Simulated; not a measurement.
# SiPH2 (doublet): PBE, BLYP, r2SCAN, B97M-V, PBE0, B3LYP, wB97M-V, B2PLYP over vertical spin and charge gaps, def2-QZVPP

Aim: run SiPH2 (doublet) with these functionals over vertical spin and charge gaps, and hold them against the top wave-function level at the same points.

The runs use an electronic-structure code, Gaussian basis; def2-QZVPP, all electrons in the functionals, frozen cores in the correlation of double hybrids and RPA.

To be run: PBE, BLYP, r2SCAN, B97M-V, PBE0, B3LYP, wB97M-V, B2PLYP, at charge 0, doublet; charge 0, quartet; charge 1, singlet; charge 1, triplet.

2 further runs of the same task are left out: 2 set aside as unsound or not needed.

### Step 1. The geometry

The geometry is a PBE0/def2-TZVP stationary point (not a proven minimum).

4 atoms, charge 0, spin multiplicity 2.

Atoms are counted from 1 here; the program's logs count them from 0.

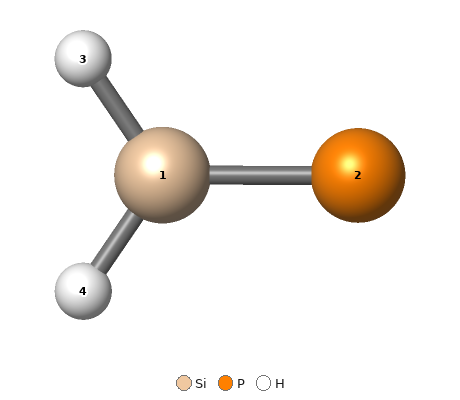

The geometry (silicon light orange, phosphorus orange, hydrogen white); atoms are numbered from 1 in the order of the file.

No dispersion term is added; B97M-V, wB97M-V hold VV10 nonlocal correlation. B3LYP takes the VWN-RPA correlation.

The geometry shown and the zero of energy belong to the point charge 0, doublet. The yardstick, UCCSD(T), and other wave-function levels (R restricted, U unrestricted, valence and pair active spaces) come from earlier runs.

### Step 2. PBE, charge 0, doublet

Contents of in.yaml:

```yaml
crystal:
  periodic: [false, false, false]
  atoms:
    - {symbol: Si, position_ang: [0.000000, 0.000000, 1.016675]}
    - {symbol: P, position_ang: [0.000000, 0.000000, -1.042393]}
    - {symbol: H, position_ang: [0.000000, 1.227985, 1.851803]}
    - {symbol: H, position_ang: [0.000000, -1.227985, 1.851803]}
basis:
  gaussian: {orbitals: "def2-QZVPP.json"}
magnetization: {spin_polarized: true, initial_magnetization: 1}
hamiltonian: {xc: {name: PBE}}
output: {orbitals: {seedname: orbitals}}
```

Launch:

```console
dft run in.yaml --threads 1 --pin off --events-out ev --progress --plain --max-ram 2393MiB
```

Log, shortened:

```text
Functional definition: PBE
  name "PBE"
  cite "Perdew, Burke & Ernzerhof, Phys. Rev. Lett. 77, 3865 (1996) doi:10.1103/PhysRevLett.77.3865"
  parent pbe
[...]
827 factors; their error is unknown
[...]
mean field -17189.69435305 eV, -631.7096158811 hartree, gradient 3.4e-5 eV, S^2 0.763784; 7 other end points of the search recorded, 0 dependent functions left out
reference -17189.69439182 eV, -631.7096173061 hartree; 16, 15 occupied and 184, 185 virtual orbitals, 827 factors
Total energy: -17189.69439182 eV, -631.7096173061 hartree
```

It took 13 s on 1 thread of Arm Neoverse V1, shared host; peak memory 0.37 GiB.

From the report: ⟨S²⟩ of the determinant 0.764 (pure doublet: 0.75).

### Step 3. PBE, charge 0, quartet

Edit in.yaml of step 2 so:

```diff
@@ -9,3 +9,3 @@
   gaussian: {orbitals: "def2-QZVPP.json"}
-magnetization: {spin_polarized: true, initial_magnetization: 1}
+magnetization: {spin_polarized: true, initial_magnetization: 3}
 hamiltonian: {xc: {name: PBE}}
```

Same command.

Log, shortened:

```text
Functional definition: PBE
  name "PBE"
  cite "Perdew, Burke & Ernzerhof, Phys. Rev. Lett. 77, 3865 (1996) doi:10.1103/PhysRevLett.77.3865"
  parent pbe
[...]
827 factors; their error is unknown
[...]
mean field -17187.49555860 eV, -631.6288116756 hartree, gradient 6.3e-5 eV, S^2 3.760531; 0 other end points of the search recorded, 0 dependent functions left out
reference -17187.49560217 eV, -631.6288132767 hartree; 17, 14 occupied and 183, 186 virtual orbitals, 827 factors
Total energy: -17187.49560217 eV, -631.6288132767 hartree
```

Wall time 5.5 s (1 thread of Arm Neoverse V1, shared host).

From the report: ⟨S²⟩ of the determinant 3.761 (pure quartet: 3.75).

From charge 0, doublet: +2.199 eV.

### Step 4. PBE, charge 1, singlet

Edit in.yaml of step 3 so:

```diff
@@ -9,3 +9,4 @@
   gaussian: {orbitals: "def2-QZVPP.json"}
-magnetization: {spin_polarized: true, initial_magnetization: 3}
+total_charge: 1
+magnetization: {spin_polarized: true, initial_magnetization: 0}
 hamiltonian: {xc: {name: PBE}}
```

The command is unchanged.

Log, shortened:

```text
Functional definition: PBE
  name "PBE"
  cite "Perdew, Burke & Ernzerhof, Phys. Rev. Lett. 77, 3865 (1996) doi:10.1103/PhysRevLett.77.3865"
  parent pbe
[...]
827 factors; their error is unknown
[...]
mean field -17180.66792214 eV, -631.3779006638 hartree, gradient 8.3e-6 eV, S^2 0.730085; 11 other end points of the search recorded, 0 dependent functions left out
reference -17180.66796403 eV, -631.3779022032 hartree; 15, 15 occupied and 185, 185 virtual orbitals, 827 factors
Total energy: -17180.66796403 eV, -631.3779022032 hartree
```

Wall time 32 s (1 thread of Arm Neoverse V1, shared host); peak memory 0.44 GiB.

From the report: ⟨S²⟩ of the determinant 0.730 (pure singlet: 0.00). The determinant is far from a pure spin state, so its energy mixes those of several spin states (harmless only where they are near-degenerate, as at dissociation).

From charge 0, doublet: +9.026 eV.

### Step 5. PBE, charge 1, triplet

Edit in.yaml of step 4 so:

```diff
@@ -10,3 +10,3 @@
 total_charge: 1
-magnetization: {spin_polarized: true, initial_magnetization: 0}
+magnetization: {spin_polarized: true, initial_magnetization: 2}
 hamiltonian: {xc: {name: PBE}}
```

Launched as before.

Log, shortened:

```text
Functional definition: PBE
  name "PBE"
  cite "Perdew, Burke & Ernzerhof, Phys. Rev. Lett. 77, 3865 (1996) doi:10.1103/PhysRevLett.77.3865"
  parent pbe
[...]
827 factors; their error is unknown
[...]
mean field -17180.70605608 eV, -631.3793020600 hartree, gradient 4.0e-5 eV, S^2 2.005779; 3 other end points of the search recorded, 0 dependent functions left out
reference -17180.70609972 eV, -631.3793036639 hartree; 16, 14 occupied and 184, 186 virtual orbitals, 827 factors
Total energy: -17180.70609972 eV, -631.3793036639 hartree
```

It took 12 s on 1 thread of Arm Neoverse V1, shared host; peak memory 0.37 GiB.

From the report: ⟨S²⟩ of the determinant 2.006 (pure triplet: 2.00).

From charge 0, doublet: +8.988 eV.

### Step 6. BLYP, charge 0, doublet

Edit in.yaml of step 5 so:

```diff
@@ -9,5 +9,3 @@
   gaussian: {orbitals: "def2-QZVPP.json"}
-total_charge: 1
-magnetization: {spin_polarized: true, initial_magnetization: 2}
-hamiltonian: {xc: {name: PBE}}
-output: {orbitals: {seedname: orbitals}}
+magnetization: {spin_polarized: true, initial_magnetization: 1}
+hamiltonian: {xc: {name: BLYP}}
```

Same command.

Log, shortened:

```text
Functional definition: BLYP
  name "BLYP"
  cite "Becke, Phys. Rev. A 38, 3098 (1988) doi:10.1103/PhysRevA.38.3098"
  cite "Lee, Yang & Parr, Phys. Rev. B 37, 785 (1988) doi:10.1103/PhysRevB.37.785"
[...]
827 factors; their error is unknown
[...]
mean field -17198.16312636 eV, -632.0208375602 hartree, gradient 2.6e-5 eV, S^2 0.758836; 4 other end points of the search recorded, 0 dependent functions left out
reference -17198.16342021 eV, -632.0208483587 hartree; 16, 15 occupied and 184, 185 virtual orbitals, 827 factors
Total energy: -17198.16342021 eV, -632.0208483587 hartree
```

Wall time 13 s (1 thread of Arm Neoverse V1, shared host); peak memory 0.37 GiB.

From the report: ⟨S²⟩ of the determinant 0.759 (pure doublet: 0.75).

### Step 7. BLYP, charge 0, quartet

Edit in.yaml of step 6 so:

```diff
@@ -9,3 +9,3 @@
   gaussian: {orbitals: "def2-QZVPP.json"}
-magnetization: {spin_polarized: true, initial_magnetization: 1}
+magnetization: {spin_polarized: true, initial_magnetization: 3}
 hamiltonian: {xc: {name: BLYP}}
```

Same command.

Log, shortened:

```text
Functional definition: BLYP
  name "BLYP"
  cite "Becke, Phys. Rev. A 38, 3098 (1988) doi:10.1103/PhysRevA.38.3098"
  cite "Lee, Yang & Parr, Phys. Rev. B 37, 785 (1988) doi:10.1103/PhysRevB.37.785"
[...]
827 factors; their error is unknown
[...]
mean field -17195.81831658 eV, -631.9346673899 hartree, gradient 1.2e-5 eV, S^2 3.757429; 0 other end points of the search recorded, 0 dependent functions left out
reference -17195.81862702 eV, -631.9346787983 hartree; 17, 14 occupied and 183, 186 virtual orbitals, 827 factors
Total energy: -17195.81862702 eV, -631.9346787983 hartree
```

Wall time 5.5 s (1 thread of Arm Neoverse V1, shared host).

From the report: ⟨S²⟩ of the determinant 3.757 (pure quartet: 3.75).

From charge 0, doublet: +2.345 eV.

### Step 8. BLYP, charge 1, singlet

Edit in.yaml of step 7 so:

```diff
@@ -9,3 +9,4 @@
   gaussian: {orbitals: "def2-QZVPP.json"}
-magnetization: {spin_polarized: true, initial_magnetization: 3}
+total_charge: 1
+magnetization: {spin_polarized: true, initial_magnetization: 0}
 hamiltonian: {xc: {name: BLYP}}
```

The command is unchanged.

Log, shortened:

```text
Functional definition: BLYP
  name "BLYP"
  cite "Becke, Phys. Rev. A 38, 3098 (1988) doi:10.1103/PhysRevA.38.3098"
  cite "Lee, Yang & Parr, Phys. Rev. B 37, 785 (1988) doi:10.1103/PhysRevB.37.785"
[...]
827 factors; their error is unknown
[...]
mean field -17189.33940519 eV, -631.6965717881 hartree, gradient 1.6e-5 eV, S^2 0.693489; 11 other end points of the search recorded, 0 dependent functions left out
reference -17189.33970821 eV, -631.6965829239 hartree; 15, 15 occupied and 185, 185 virtual orbitals, 827 factors
Total energy: -17189.33970821 eV, -631.6965829239 hartree
```

Run time: 29 s. Hardware: 1 thread of Arm Neoverse V1, shared host; peak memory 0.43 GiB.

From the report: ⟨S²⟩ of the determinant 0.693 (pure singlet: 0.00). The determinant is far from a pure spin state, so its energy mixes those of several spin states (harmless only where they are near-degenerate, as at dissociation).

From charge 0, doublet: +8.824 eV.

### Step 9. BLYP, charge 1, triplet

Edit in.yaml of step 8 so:

```diff
@@ -10,3 +10,3 @@
 total_charge: 1
-magnetization: {spin_polarized: true, initial_magnetization: 0}
+magnetization: {spin_polarized: true, initial_magnetization: 2}
 hamiltonian: {xc: {name: BLYP}}
```

Same command.

Log, shortened:

```text
Functional definition: BLYP
  name "BLYP"
  cite "Becke, Phys. Rev. A 38, 3098 (1988) doi:10.1103/PhysRevA.38.3098"
  cite "Lee, Yang & Parr, Phys. Rev. B 37, 785 (1988) doi:10.1103/PhysRevB.37.785"
[...]
827 factors; their error is unknown
[...]
mean field -17189.30426101 eV, -631.6952802631 hartree, gradient 3.4e-5 eV, S^2 2.004177; 3 other end points of the search recorded, 0 dependent functions left out
reference -17189.30456525 eV, -631.6952914439 hartree; 16, 14 occupied and 184, 186 virtual orbitals, 827 factors
Total energy: -17189.30456525 eV, -631.6952914439 hartree
```

It took 13 s on 1 thread of Arm Neoverse V1, shared host; peak memory 0.37 GiB.

From the report: ⟨S²⟩ of the determinant 2.004 (pure triplet: 2.00).

From charge 0, doublet: +8.859 eV.

### Step 10. r2SCAN, charge 0, doublet

Edit in.yaml of step 9 so:

```diff
@@ -9,4 +9,3 @@
   gaussian: {orbitals: "def2-QZVPP.json"}
-total_charge: 1
-magnetization: {spin_polarized: true, initial_magnetization: 2}
-hamiltonian: {xc: {name: BLYP}}
+magnetization: {spin_polarized: true, initial_magnetization: 1}
+hamiltonian: {xc: {name: r2SCAN}}
```

Same command.

Log, shortened:

```text
Functional definition: r2SCAN
  name "r2SCAN"
  cite "Furness, Kaplan, Ning, Perdew & Sun, J. Phys. Chem. Lett. 11, 8208 (2020) doi:10.1021/acs.jpclett.0c02405"
  cite "Furness, Kaplan, Ning, Perdew & Sun, J. Phys. Chem. Lett. 11, 9248 (2020) doi:10.1021/acs.jpclett.0c03077"
  parent r2scan
[...]
827 factors; their error is unknown
[...]
mean field -17196.60458335 eV, -631.9635621609 hartree, gradient 4.9e-5 eV, S^2 0.782997; 3 other end points of the search recorded, 0 dependent functions left out
reference -17196.60459988 eV, -631.9635627684 hartree; 16, 15 occupied and 184, 185 virtual orbitals, 827 factors
Total energy: -17196.60459988 eV, -631.9635627684 hartree
```

Wall time 19 s (1 thread of Arm Neoverse V1, shared host); peak memory 0.41 GiB.

From the report: ⟨S²⟩ of the determinant 0.783 (pure doublet: 0.75).

### Step 11. r2SCAN, charge 0, quartet

Edit in.yaml of step 10 so:

```diff
@@ -9,3 +9,3 @@
   gaussian: {orbitals: "def2-QZVPP.json"}
-magnetization: {spin_polarized: true, initial_magnetization: 1}
+magnetization: {spin_polarized: true, initial_magnetization: 3}
 hamiltonian: {xc: {name: r2SCAN}}
```

The command is unchanged.

Log, shortened:

```text
Functional definition: r2SCAN
  name "r2SCAN"
  cite "Furness, Kaplan, Ning, Perdew & Sun, J. Phys. Chem. Lett. 11, 8208 (2020) doi:10.1021/acs.jpclett.0c02405"
  cite "Furness, Kaplan, Ning, Perdew & Sun, J. Phys. Chem. Lett. 11, 9248 (2020) doi:10.1021/acs.jpclett.0c03077"
  parent r2scan
[...]
827 factors; their error is unknown
[...]
mean field -17194.53536349 eV, -631.8875197335 hartree, gradient 4.3e-5 eV, S^2 3.772024; 0 other end points of the search recorded, 0 dependent functions left out
reference -17194.53538085 eV, -631.8875203715 hartree; 17, 14 occupied and 183, 186 virtual orbitals, 827 factors
Total energy: -17194.53538085 eV, -631.8875203715 hartree
```

Run time: 12 s. Hardware: 1 thread of Arm Neoverse V1, shared host; peak memory 0.27 GiB.

From the report: ⟨S²⟩ of the determinant 3.772 (pure quartet: 3.75).

From charge 0, doublet: +2.069 eV.

### Step 12. r2SCAN, charge 1, singlet

Edit in.yaml of step 11 so:

```diff
@@ -9,3 +9,4 @@
   gaussian: {orbitals: "def2-QZVPP.json"}
-magnetization: {spin_polarized: true, initial_magnetization: 3}
+total_charge: 1
+magnetization: {spin_polarized: true, initial_magnetization: 0}
 hamiltonian: {xc: {name: r2SCAN}}
```

The command is unchanged.

Log, shortened:

```text
Functional definition: r2SCAN
  name "r2SCAN"
  cite "Furness, Kaplan, Ning, Perdew & Sun, J. Phys. Chem. Lett. 11, 8208 (2020) doi:10.1021/acs.jpclett.0c02405"
  cite "Furness, Kaplan, Ning, Perdew & Sun, J. Phys. Chem. Lett. 11, 9248 (2020) doi:10.1021/acs.jpclett.0c03077"
  parent r2scan
[...]
827 factors; their error is unknown
[...]
mean field -17187.55257331 eV, -631.6309069276 hartree, gradient 1.3e-5 eV, S^2 0.848674; 10 other end points of the search recorded, 0 dependent functions left out
reference -17187.55258925 eV, -631.6309075132 hartree; 15, 15 occupied and 185, 185 virtual orbitals, 827 factors
Total energy: -17187.55258925 eV, -631.6309075132 hartree
```

Run time: 72 s. Hardware: 1 thread of Arm Neoverse V1, shared host; peak memory 0.52 GiB.

From the report: ⟨S²⟩ of the determinant 0.849 (pure singlet: 0.00). The determinant is far from a pure spin state, so its energy mixes those of several spin states (harmless only where they are near-degenerate, as at dissociation).

From charge 0, doublet: +9.052 eV.

### Step 13. r2SCAN, charge 1, triplet

Edit in.yaml of step 12 so:

```diff
@@ -10,3 +10,3 @@
 total_charge: 1
-magnetization: {spin_polarized: true, initial_magnetization: 0}
+magnetization: {spin_polarized: true, initial_magnetization: 2}
 hamiltonian: {xc: {name: r2SCAN}}
```

Launched as before.

Log, shortened:

```text
Functional definition: r2SCAN
  name "r2SCAN"
  cite "Furness, Kaplan, Ning, Perdew & Sun, J. Phys. Chem. Lett. 11, 8208 (2020) doi:10.1021/acs.jpclett.0c02405"
  cite "Furness, Kaplan, Ning, Perdew & Sun, J. Phys. Chem. Lett. 11, 9248 (2020) doi:10.1021/acs.jpclett.0c03077"
  parent r2scan
[...]
827 factors; their error is unknown
[...]
mean field -17187.60721363 eV, -631.6329149222 hartree, gradient 3.9e-5 eV, S^2 2.012147; 0 other end points of the search recorded, 0 dependent functions left out
reference -17187.60722957 eV, -631.6329155083 hartree; 16, 14 occupied and 184, 186 virtual orbitals, 827 factors
Total energy: -17187.60722957 eV, -631.6329155083 hartree
```

Wall time 13 s (1 thread of Arm Neoverse V1, shared host); peak memory 0.27 GiB.

From the report: ⟨S²⟩ of the determinant 2.012 (pure triplet: 2.00).

From charge 0, doublet: +8.997 eV.

[end of part 1 of 3]
